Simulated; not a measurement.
# SrCl₂: infrared lines

SrCl₂ in the cubic space group Fm3̄m, a = 7.039 Å. The modes were computed with PBE by linear response. Each line is drawn with a width of 6 cm⁻¹, chosen for the plot; the lines are those of transverse modes, and the longitudinal ones of polar modes lie higher.

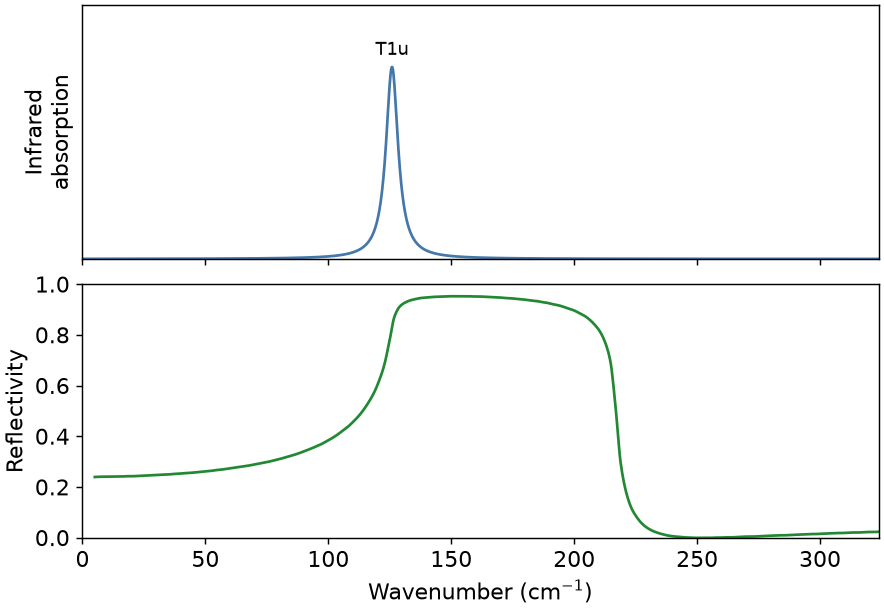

Of the 9 modes at the zone centre three are acoustic. The other 6 lie at two frequencies. Only the T1u mode at 125.9 cm⁻¹ shows in the infrared spectrum. The vibrations raise the dielectric constant from 2.88 (electrons alone) to 8.54. By the Lyddane–Sachs–Teller relation the longitudinal partner of the single infrared mode then lies at 217 cm⁻¹. More than 80 % of the light is reflected from about 125 to 210 cm⁻¹: the reststrahlen band. The reflectivity treats each mode as an oscillator whose damping is assumed to be 2 % of its frequency.

| frequency (cm⁻¹) | modes | symmetry | infrared (strongest = 100) |
| --- | --- | --- | --- |
| 125.9 | 3 | T1u | 100 |
| 171.1 | 3 | T2g | 0 |

The run (DFPT phonons, PBE, SrCl2, 3 atoms, k-mesh 6×6×6, cutoff 925.2 eV) took 27 s on 4 threads of Arm Neoverse V1, shared host.
